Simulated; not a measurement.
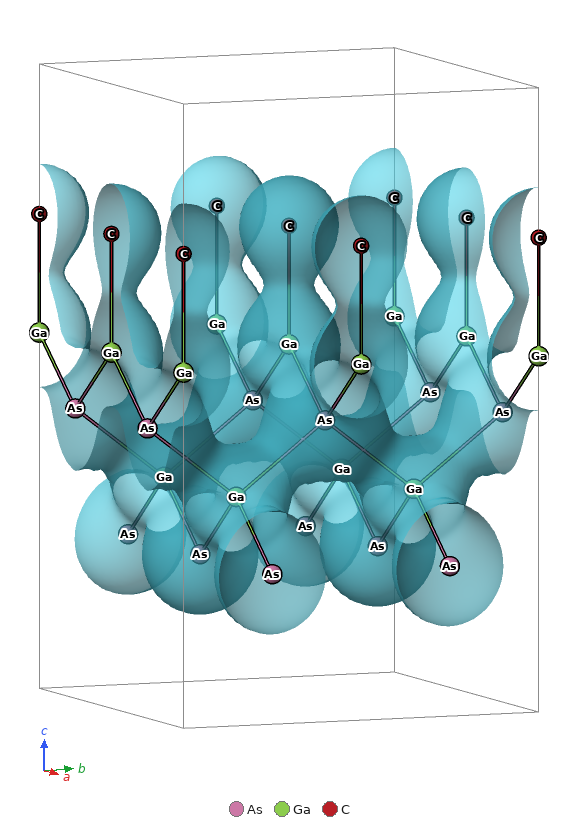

*Ga₂As₂C (slab). Isosurface of the valence charge density (pseudo) at 0.2 e/Å³ (cyan), seen slightly off an axis. Sticks mark near contacts.*

A point of a scan over the structure, not its minimum; not relaxed (largest force 1.7 eV/Å); PAW files of the earlier set (soft_1); spin-polarised.

Method: DFT PBE, scalar-relativistic, plane waves, PAW.

In a PAW calculation such maps are meaningful between the atoms, not at the nuclei.

Question: Which contacts does the surface bridge?

Answer: At this value the density is joined into sheets; it holds about 90 % of the electrons treated as valence (semicore included). It bridges the sampled Ga–As (2.47 Å), Ga–C (2.53 Å) and Ga–As (2.55 Å) contacts, where the density stays above the isovalue. On the grid the lowest density along these lines, outside the cores, is 0.46 e/Å³ (Ga–As, 2.47 Å), 0.29 e/Å³ (Ga–C, 2.53 Å) and 0.39 e/Å³ (Ga–As, 2.55 Å).

Question: Which magnetic arrangement did the calculation end in?

Answer: A single local moment; site moments C: +1.2 μB in one cell of 5 atoms, with smaller moments on other sites: As (up to +0.08 μB).

Question: Does the calculation give a band gap?

Answer: It is gapless in this calculation (a metal or semimetal).

The PBE single point behind this (5 atoms in its input) took 65 s on 2 threads of Arm Neoverse N1, with a peak memory of 0.72 GiB. The command was `dft run input.yaml --threads 2 --pin off --max-ram 6144MiB --backend cpu --events-out ev --progress --plain --runs-dir out`. The host was shared with other jobs. The program was a development build.
